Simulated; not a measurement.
# Single-point calculation of InSe

- system: InSe (C2/m, 4 atoms in the cell)
- method: DFT, PBE, plane waves, PAW, no spin polarisation

The structure derives from an entry of the Crystallography Open Database. Figures and captions count atoms from 1; the log counts them from 0 in places.

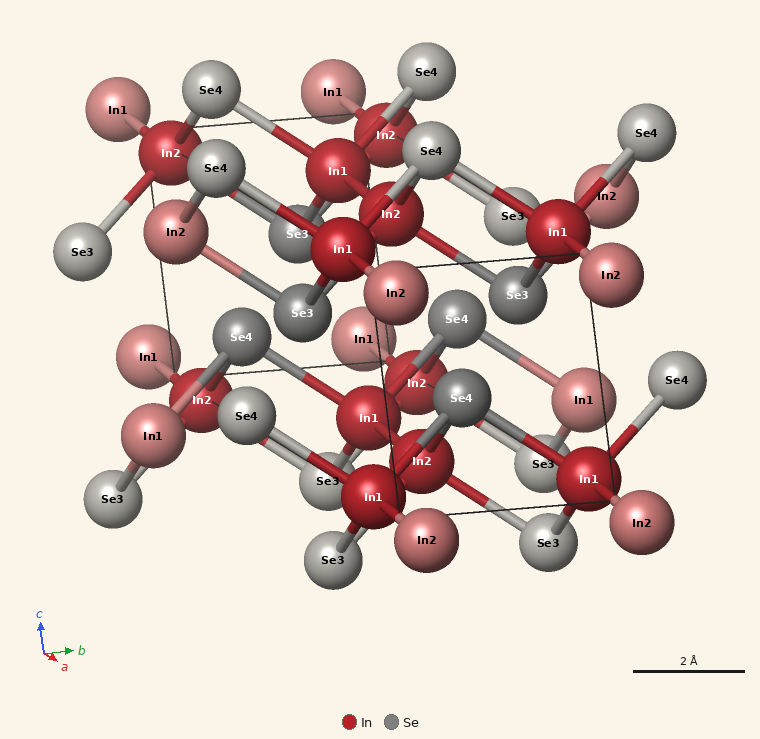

The structure (ball-and-stick view of the cell 2 times as large as that of the calculation, set on its symmetry axes, seen slightly off an axis; neighbours outside the cell are drawn fainter; atoms are numbered from 1 in the order of the input). An atom can appear more than once, as a periodic image.

Summary:

```tsv
quantity	value
outcome	converged
space group (tolerance 0.01 Å)	C2/m (12)
electrons treated	58
free energy	−22135.7235 eV
Fermi energy	8.862 eV
gap on the k-point mesh	0.60 eV
pressure	1.98 GPa
largest force (length of the vector)	0.003 eV/Å
hardware	4 threads of Arm Neoverse V1, 24 GiB of memory available, shared host
wall time	35 s (CPU time 2.3 min)
peak memory	0.92 GiB
```

Notes:

Settings chosen away from the usual ones: crystal.symmetry = {"detect": false}, scf.convergence.dr2_threshold = 0.0001, kpoints.mp_grid.grid = [8, 8, 8]. These settings are looser than, or depart from, a standard set-up, so the numbers are not reference values for this system. Warnings of the run: the SCF threshold is loose for the printed forces; the SCF threshold is looser than advised for the printed stress. So coarse a mesh can miss the band edges, so the true gap of this method can be much smaller, or zero.

The input:
```yaml
crystal:
  lattice:
    - [5.938306268193, -2.071075869577, 0.006414627750915]
    - [5.938306268193, 2.071075869577, 0.006414627750915]
    - [-1.613879119973, 1.92274137741e-17, 4.237491127647]
  atoms:
    - { symbol: In, position: [0.8851172356707, 0.8851172356707, 0.02302973237835] }
    - { symbol: In, position: [0.1148827643293, 0.1148827643293, 0.9769702676217] }
    - { symbol: Se, position: [0.6533965308908, 0.6533965308908, 0.6350909985066] }
    - { symbol: Se, position: [0.3466034691092, 0.3466034691092, 0.3649090014934] }
  symmetry: { detect: false }
basis:
  ecutwfc: 420
  ecutrho_ratio: 4
kpoints:
  mp_grid: { grid: [8, 8, 8] }
hamiltonian:
  xc: pbe
scf:
  occupations: { method: gaussian, width: 0.05 }
  convergence: { dr2_threshold: 0.0001 }
output:
  forces: true
  stress: true
  write_density: true
  write_potential: true
  elf: true
  volumetric_format: npy
```

Launch command:
```bash
dft run input.yaml --threads 4 --pin off --max-ram 8192MiB --backend cpu --events-out ev --progress --plain --runs-dir out
```

The program's output:
```
Warning: scf.convergence.dr2_threshold = 1e-4 eV is looser than this run's default, which is 1e-7 eV or tighter. The error in the forces grows as the threshold's square root, so leave the key out unless less accurate forces are enough
Warning: output.stress: scf.convergence.dr2_threshold = 1e-4 eV is looser than the 4e-10 eV advised for a printed stress (1e-10 eV for each atom of the cell: 4). What an SCF threshold leaves in a stress goes as its square root, and in the free energy as the threshold itself, and one threshold admits the most on a small cell: of the crystals measured, under no hybrid functional and no lock of the moments, on runs that ended without the residual-converged pass, on stresses that held no estimate of that error, the worst erred by over 100 MPa in a component at 1e-7 eV an atom and by under 5 at 1e-10. Set scf.convergence.dr2_threshold to 4e-10 eV or tighter. The threshold is an SCF's pass mark: one that does not reach it within its budget of iterations ends unconverged, or closes short of it on a stop that the run arms, and scf.convergence.dr2_threshold's page says what that costs each kind of run
Engine: dft, aarch64-unknown-linux-gnu
Pseudopotentials: kind: paw
Pseudopotential: In, paw, valence charge 13, recommended cutoff 420 eV (normal), In.paw
Pseudopotential: Se, paw, valence charge 16, recommended cutoff 420 eV (normal), Se.paw
Functional definition: PBE
  parameter kappa = 0.804
  parameter beta = 0.06672455060314922
  exchange = pbe_x(kappa = kappa, mu = beta*pi^2/3)
  correlation = pbe_c(beta = beta)
Crystal: 4 atoms, lattice volume = 104.274 Å³
Basis set: ecut = 420 eV, 2051 PW (Γ), exchange–correlation on 90×90×64 points (8 copies of the dense FFT grid, shifted against one another)
Bands: 35, of which v1, the nominal top of the filled ones, is band 29 counted from 1 (28 counted from 0)
Symmetry: 1 space group operations
k-points: 260 of 512 (time reversal used)
Non-local potential: In, projectors of the file, l = 0: 2, l = 1: 2, l = 2: 2, l = 3: 2
Non-local potential: Se, projectors of the file, l = 0: 2, l = 1: 2, l = 2: 3, l = 3: 1
PAW form: soft (Blöchl's): semilocal exchange-correlation on the pseudo side does not see the compensation charge
PAW one-centre angular grid: In, 590 points (default); XC on 64 Gauss nodes
PAW one-centre angular grid: Se, 590 points (default); XC on 64 Gauss nodes
Initial density: superposition of atomic densities (neutral atoms: chi_scale 0, normalization atom), corrected by the library's trained network
Initial wavefunctions: pseudopotential atomic-orbital guess
Functional: x = pbe(κ = 0.804, μ = 0.2195149727645171), c = pbe(β = 0.06672455060314922)
SCF iter   1: F=—  HF=-22135.725807 eV  |F-HF|=—  |Δ(HF+E_count)|=         —  Δρ=1.34e-3  dr2=2.75e-3  ethr=1.77e-3  ⟨swp⟩=7.0  Hψ=36897  notcnv=0  defer=2
preconditioner: auto → Resta (q_TF=auto, 2.474 Å⁻¹)  ε∞=3.6  [insulator: Δε(μ)=0.598 eV  Ē_g=13.971 eV  σ=0.050 eV  W_gap=1.00  n_scr=32 (ndim 8)  ℏωp=22.4 eV  f_vac=0.011  D(μ)=0.00/eV (n_scr^D=0)  ε∞_Penn≈3.6]
SCF iter   2: F=—  HF=-22135.723255 eV  |F-HF|=—  |Δ(HF+E_count)|=   2.55e-3  Δρ=7.23e-4  dr2=4.20e-4  ethr=4.74e-6  ⟨swp⟩=2.0  Hψ=16488  notcnv=0  defer=23
SCF iter   3: F=—  HF=-22135.723407 eV  |F-HF|=—  |Δ(HF+E_count)|=   1.52e-4  Δρ=3.08e-4  dr2=8.38e-5  ethr=7.24e-7  ⟨swp⟩=2.8  Hψ=15364  notcnv=0  defer=23
iter 4 did not close the SCF: its close was put off for the readings that it lacked (scf_convergence_deferred on its scf_iter line)
SCF iter   4: F=-22135.723497 eV  HF=-22135.723492 eV  |F-HF|=5.05e-6  |Δ(HF+E_count)|=   8.49e-5  Δρ=8.71e-5  dr2=1.07e-5  ethr=1.44e-7  ⟨swp⟩=2.3  Hψ=15937  notcnv=0  defer=23
iter 5 did not close the SCF: its close was put off for the readings that it lacked (scf_convergence_deferred on its scf_iter line)
SCF iter   5: F=-22135.723500 eV  HF=-22135.723499 eV  |F-HF|=7.79e-7  |Δ(HF+E_count)|=   7.43e-6  Δρ=3.81e-5  dr2=2.12e-6  ethr=1.85e-8  ⟨swp⟩=2.0  Hψ=16208  notcnv=0  defer=23
SCF iter   6: F=-22135.723500 eV  HF=-22135.723500 eV  |F-HF|=1.42e-7  |Δ(HF+E_count)|=   1.19e-6  Δρ=1.10e-5  dr2=1.49e-7  ethr=3.66e-9  ⟨swp⟩=10.1  Hψ=65078  notcnv=0
SCF 1 converged in 6 iterations: F = -22135.723500 eV  dr2 = 1.49e-7
  greatest PAW one-centre occupation: 1.000 electrons in one spin orbital (limit 2), on the Se atom at site 2 (counted from 0), in its partial waves of l = 2
```

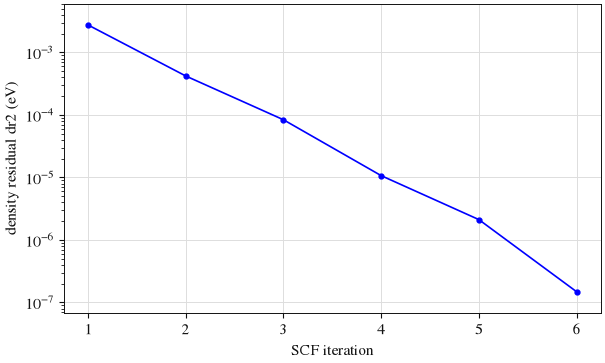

Convergence of the self-consistent field: density residual dr2 against the SCF iteration. The residual falls at every step.

```
SCF converged after 6 iterations
Free energy (F): -22135.723500 eV
Harris-Foulkes:  -22135.723500 eV  (|F-HF|=1.42e-7)
Internal energy: -22135.723500 eV  (E = F + TS)
E sigma→0 (E₀):  -22135.723500 eV
Fermi energy:    8.862038 eV
--- Per-component energies (eV) ---
  E_band       = -827.101443
  E_kinetic    = 722.305842
  E_local      = -7255.873282  (includes V_loc(G=0)·N_el)
  E_nonlocal   = -456.926659
  E_hartree    = 3363.364232
  E_xc         = -639.130308
  E_vxc        = -395.053342  (∫ρ·V_xc dr)
  E_paw        = -12132.166943  (= ΣΔE_a)
  E_vpaw       = -168.285749  (= ΣTr[D̂ρ^β])
  E_aug_tail   = -0.001139  (compensation charges beyond the density's cutoff)
  E_ewald      = -5737.295244
  E_smearing   = -0.000000  (= −TS)
  E_closure    = 0.000000  (closes the sum)
  Σ components = -22135.723500   (vs F -22135.723500, Δ=0.00e0)
--- Forces (eV/Å), atoms counted from 1 ---
  atom   1  In     0.00125910     0.00000002     0.00090375
  atom   2  In    -0.00125919     0.00000001    -0.00090371
  atom   3  Se     0.00289231     0.00000010    -0.00000016
  atom   4  Se    -0.00289252    -0.00000006     0.00000009
  max |Σ_I F_I| component: 3.00e-7 eV/Å
--- Stress (GPa, compression-positive) ---
        1.979833       0.000000      -0.009119
        0.000000       1.968930      -0.000000
       -0.009119      -0.000000       1.997437
  P = ⅓ Tr σ = 1.9821 GPa (19.821 kbar)
--- Band table (eV; the first three rows and the last of 260) ---
  k-point 0: bands = ["-38.6911", "-38.6902", "-38.6885", "-38.6882", "-38.6715", "-38.6713", "-38.6630", "-38.6626", "-38.6568", "-38.6567", "-6.1140", "-6.0345", "-5.8146", "-5.8046", "-5.7723", "-5.7682", "-5.7352", "-5.6574", "-5.6393", "-5.5112", "-4.9728", "-3.0667", "3.9441", "4.3773", "4.8611", "5.9441", "6.1693", "6.6947", "6.9863", "11.0077", "12.0502", "12.5580", "13.5166", "13.7090", "14.0357"]
  k-point 1: bands = ["-38.6911", "-38.6902", "-38.6885", "-38.6882", "-38.6715", "-38.6713", "-38.6630", "-38.6627", "-38.6568", "-38.6567", "-6.1137", "-6.0340", "-5.8160", "-5.8027", "-5.7720", "-5.7711", "-5.7349", "-5.6571", "-5.6381", "-5.5129", "-4.8954", "-3.1328", "3.6579", "4.1930", "4.7669", "6.2213", "6.2980", "7.0493", "7.1645", "10.8320", "11.4155", "12.7873", "13.0939", "13.6539", "14.7941"]
  k-point 2: bands = ["-38.6911", "-38.6902", "-38.6885", "-38.6883", "-38.6715", "-38.6713", "-38.6629", "-38.6627", "-38.6568", "-38.6567", "-6.1121", "-6.0337", "-5.8194", "-5.7980", "-5.7775", "-5.7698", "-5.7344", "-5.6564", "-5.6355", "-5.5163", "-4.6778", "-3.3232", "3.0000", "3.8129", "5.0760", "6.3707", "6.9520", "7.1845", "7.8869", "10.3937", "10.4396", "12.4231", "13.0898", "14.2975", "14.9665"]
  k-point 259: bands = ["-38.6912", "-38.6901", "-38.6888", "-38.6880", "-38.6716", "-38.6712", "-38.6629", "-38.6628", "-38.6568", "-38.6566", "-6.1230", "-5.9060", "-5.8901", "-5.8656", "-5.8071", "-5.7676", "-5.7316", "-5.7015", "-5.5665", "-5.5020", "-4.3544", "-3.4978", "2.1893", "3.1433", "5.9656", "6.9385", "6.9501", "7.2694", "8.1781", "10.5015", "11.5075", "11.5466", "12.3390", "13.3932", "14.2622"]
```

File v_z.tsv:
```
# z_ang	v_es[eV]	v_tot[eV]
# format = dft-planar-average/11
# xc	pbe
# density_cutoff_ev	1680
# datasets	In=:simpson_from_first_knot:soft	Se=:simpson_from_first_knot:soft
# lattice	5.938306268	-2.071075870	0.006414628
# lattice	5.938306268	2.071075870	0.006414628
# lattice	-1.613879120	0.000000000	4.237491128
# sites	4
# site	49	10.475027253	0.000000000	0.108943682
# site	49	-0.212293837	0.000000000	4.141376701
# site	34	6.735177328	0.000000000	2.699575062
# site	34	3.527556088	0.000000000	1.550745321
0.000000	4.754577e-1	-1.107061e1
0.141701	6.615503e-1	-1.080095e1
0.283401	1.220494e0	-9.995343e0
0.425102	2.127737e0	-8.699714e0
0.566802	3.279222e0	-7.062041e0
0.708503	4.453210e0	-5.380244e0
0.850203	5.523264e0	-3.866884e0
0.991904	6.468238e0	-2.608485e0
1.133604	7.241256e0	-1.683201e0
1.275305	7.799279e0	-1.104254e0
1.417005	8.167945e0	-7.835399e-1
1.558706	8.383691e0	-6.328211e-1
1.700406	8.443203e0	-6.256219e-1
1.842107	8.298048e0	-8.001041e-1
1.983807	7.920231e0	-1.182274e0
2.125508	7.509591e0	-1.575684e0
2.267208	7.335616e0	-1.736481e0
2.408909	7.509591e0	-1.575684e0
2.550610	7.920231e0	-1.182274e0
2.692310	8.298048e0	-8.001042e-1
2.834011	8.443203e0	-6.256220e-1
2.975711	8.383691e0	-6.328212e-1
3.117412	8.167945e0	-7.835399e-1
3.259112	7.799279e0	-1.104254e0
3.400813	7.241256e0	-1.683201e0
3.542513	6.468238e0	-2.608485e0
3.684214	5.523264e0	-3.866884e0
3.825914	4.453210e0	-5.380244e0
3.967615	3.279222e0	-7.062041e0
4.109315	2.127737e0	-8.699714e0
4.251016	1.220494e0	-9.995343e0
4.392716	6.615504e-1	-1.080095e1
```
